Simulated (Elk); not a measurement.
# Run report: LuCd, single-point calculation

The run: single-point calculation of LuCd (Pm-3m, 2 atoms in the cell). Method and program: DFT, LDA (Perdew-Wang), all-electron APW+lo, Dirac cores, scalar-relativistic bands; ground state, no spin polarisation (Elk 11.2.3 (patched build)).

The structure derives from a Materials Project entry.

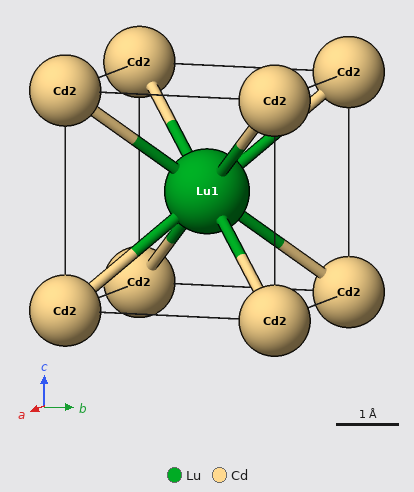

*The structure (ball-and-stick view of the cell of the calculation, seen slightly off an axis; atoms are numbered from 1 in the order of the input).*

Near neighbours in the crystal (not all of them lie inside the picture): Lu has 8 Cd at 3.15 Å; Cd has 8 Lu at 3.15 Å.

**Input file (elk.in)**
```
tasks
  0

xctype
  3

rgkmax
  7.5

gmaxvr
  14.0

lmaxapw
  9

lmaxo
  7

lmaxi
  2

nrmtscf
  1.5

lradstp
  4

nempty
  5

epspot
  1e-06

epsengy
  0.0001

maxscl
  150

swidth
  0.002

sppath
  './'

avec
  6.88047401699 0.00000000000 0.00000000000
  0.00000000000 6.88047401699 0.00000000000
  0.00000000000 0.00000000000 6.88047401699

atoms
  2
  'Lu.in'
  1
  0.500000000000 0.500000000000 0.500000000000   0.000 0.000 0.000
  'Cd.in'
  1
  0.000000000000 0.000000000000 0.000000000000   0.000 0.000 0.000

ngridk
  8 8 8
```

Launched with:
```bash
OMP_NUM_THREADS=1 elk
```

**Standard output**
```
┌─────────────────────────────────┐
│ Elk code version 11.2.3 started │
└─────────────────────────────────┘

┌──────────────────┐
│ Current task : 0 │
└──────────────────┘

Info(findsymcrys): atomic basis shift (lattice) :
  0.5000000000      0.5000000000      0.5000000000
See GEOMETRY.OUT for new atomic positions

Warning(gndstate): core states of species 2 leak from the muffin-tin :   0.2464303744E-03

┌──────────────────┐
│ Elk code stopped │
└──────────────────┘
```

**INFO.OUT (set-up, first and last loops)**
```
┌─────────────────────────┐
│ Elk code version 11.2.3 │
└─────────────────────────┘

All units are atomic (Hartree, Bohr, etc.)

┌─────────────────────────────────────────────────┐
│ Ground-state run starting from atomic densities │
└─────────────────────────────────────────────────┘

Lattice vectors :
   6.880474017       0.000000000       0.000000000
   0.000000000       6.880474017       0.000000000
   0.000000000       0.000000000       6.880474017

Reciprocal lattice vectors :
  0.9131907615       0.000000000       0.000000000
   0.000000000      0.9131907615       0.000000000
   0.000000000       0.000000000      0.9131907615

Unit cell volume      :    325.7279886
Brillouin zone volume :   0.7615256353

Muffin-tin inner radius fraction :   0.1000000000E-01

Nuclei treated as point charges

Species : 1 (Lu)
 parameters loaded from : Lu.in
 name : lutetium
 nuclear charge    :   -71.00000000
 electronic charge :    71.00000000
 atomic mass :    318945.3298
 muffin-tin radius :    2.800000000
 number of radial points in muffin-tin :   1049
 inner part over the whole radius :   0.9562272930E-02
 number on inner part of muffin-tin    :    757
 approximate nuclear radius :   0.9954169502E-04
 number of mesh points to nuclear radius :    406
 atomic positions (lattice), magnetic fields (Cartesian) :
  1 :   0.00000000  0.00000000  0.00000000    0.00000000  0.00000000  0.00000000

Species : 2 (Cd)
 parameters loaded from : Cd.in
 name : cadmium
 nuclear charge    :   -48.00000000
 electronic charge :    48.00000000
 atomic mass :    204912.7176
 muffin-tin radius :    2.600000000
 number of radial points in muffin-tin :    897
 inner part over the whole radius :   0.9874228195E-02
 number on inner part of muffin-tin    :    645
 approximate nuclear radius :   0.8708852602E-04
 number of mesh points to nuclear radius :    335
 atomic positions (lattice), magnetic fields (Cartesian) :
  1 :   0.50000000  0.50000000  0.50000000    0.00000000  0.00000000  0.00000000

Total number of atoms per unit cell :    2
Total muffin-tin volume :    165.5744992
 ratio of muffin-tin to unit cell volume :   0.5083213756

Spin treatment :
 spin-unpolarised

Number of Bravais lattice symmetries :   48
Number of crystal symmetries         :   48
Crystal has inversion symmetry
Real symmetric eigensolver will be used

k-point grid :      8     8     8
k-point offset :    0.000000000       0.000000000       0.000000000
k-point set is reduced with full crystal symmetry group
Total number of k-points :       35

Muffin-tin radius times maximum |G+k| :    7.500000000
 using average radius
Maximum |G+k| for APW functions       :    2.777777778
Maximum (1/2)|G+k|²                   :    3.858024691
Maximum |G| for potential and density :    14.00000000
Constant for pseudocharge density :   10
 order of it for each species :   17  17
 order of it for pair densities of each species (exact exchange by exxq0 0: 18) :   12  10
Radial integration step length :    4

G-vector grid sizes :     32    32    32
Number of G-vectors :    15203

Maximum angular momentum used for
 APW functions            :    9
 outer part of muffin-tin :    7
 inner part of muffin-tin :    2

Total nuclear charge    :   -119.0000000
Total core charge       :    76.00000000
Total valence charge    :    43.00000000
Total excess charge     :    0.000000000
Total electronic charge :    119.0000000

Effective Wigner radius, rₛ :   0.8677737372

Number of empty states         :     10
Total number of valence states :     32
Total number of core states    :     76

Third-order local-orbitals added for an l without core states : T
Total number of local-orbitals :     51

Exchange-correlation functional :      3     0     0
 Perdew-Wang/Ceperley-Alder, Phys. Rev. B 45, 13244 (1992)
 gradient requirement :    0
 local density approximation (LDA)

Smearing type :    3
 Fermi-Dirac
Smearing width :   0.2000000000E-02
Effective electronic temperature (K) :    631.5500496

Mixing type :    3
 Broyden mixing, J. Phys. A: Math. Gen. 17, L317 (1984)

Kohn-Sham potential initialised from atomic data

┌──────────────────────────────┐
│ Self-consistent loop started │
└──────────────────────────────┘

┌─────────────────┐
│ Loop number : 1 │
└─────────────────┘

Energies :
 Fermi                       :     0.14290625006042
 sum of occupied eigenvalues :     -12274.132393114
 electron kinetic            :      22093.407849485
 core electron kinetic       :      21420.183572185
 Coulomb                     :     -41814.352463388
 Coulomb potential           :     -33786.137822529
 nuclear-nuclear             :     -1911.6375916610
 electron-nuclear            :     -46060.984097502
 Hartree                     :      6158.2692257753
 Madelung                    :     -24921.283552124
 xc potential                :     -581.40242006935
 exchange                    :     -430.78781048095
 correlation                 :     -11.862292341835
 electron entropic           :    -0.54459936370905E-03
 total energy                :     -20163.595261326

Charges :
 core                        :    76.00000000
 valence                     :    43.00000000
 interstitial                :    3.156161650
 muffin-tins (core leakage)
  species : 1 (Lu)
   atom 1                    :    69.12305498     ( -0.4081048672E-06)
  species : 2 (Cd)
   atom 1                    :    46.72078337     (  0.2644774087E-03)
 total in muffin-tins        :    115.8438384
 total calculated charge     :    118.9995343
 total charge                :    119.0000000
 error                       :   0.4657293192E-03

[... loops left out ...]

┌──────────────────┐
│ Loop number : 16 │
└──────────────────┘

Energies :
 Fermi                       :     0.23679650072054
 sum of occupied eigenvalues :     -12268.061492553
 electron kinetic            :      22100.685160586
 core electron kinetic       :      21421.259835718
 Coulomb                     :     -41820.978995087
 Coulomb potential           :     -33780.903951081
 nuclear-nuclear             :     -1911.6375916610
 electron-nuclear            :     -46079.464646339
 Hartree                     :      6170.1232429126
 Madelung                    :     -24930.527019547
 xc potential                :     -587.84270205811
 exchange                    :     -431.17308793149
 correlation                 :     -11.872004005845
 electron entropic           :    -0.62729061069156E-03
 total energy                :     -20163.339553730

Charges :
 core                        :    76.00000000
 valence                     :    43.00000000
 interstitial                :    3.044572829
 muffin-tins (core leakage)
  species : 1 (Lu)
   atom 1                    :    69.16458268     ( -0.4367096125E-06)
  species : 2 (Cd)
   atom 1                    :    46.79084449     (  0.2464303744E-03)
 total in muffin-tins        :    115.9554272
 total calculated charge     :    118.9995605
 total charge                :    119.0000000
 error                       :   0.4394832556E-03

┌──────────────────────────────┐
│ Self-consistent loop stopped │
└──────────────────────────────┘

Warning : core states of species 2 leak from the muffin-tin :   0.2464303744E-03

Wrote STATE.OUT
```

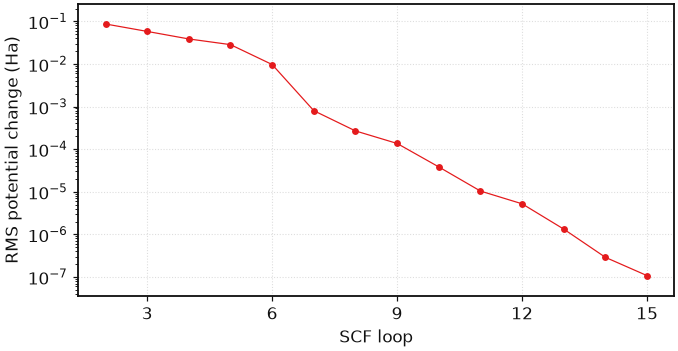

*Convergence of the self-consistent field: RMS potential change against the SCF loop.*

The residual falls at every step.

**Summary**

| quantity | value |
| --- | --- |
| outcome | converged |
| space group (tolerance 0.01 Å) | Pm-3m (221) |
| total energy | −20163.339554 hartree |
| Fermi energy | 0.236797 hartree |
| hardware | 1 thread of Arm Neoverse V1, 112 GiB of memory available, shared host |
| wall time | 16 s |
| peak memory | 0.07 GiB |

**Notes**

Warnings of the run: core states of species 2 leak from the muffin-tin.
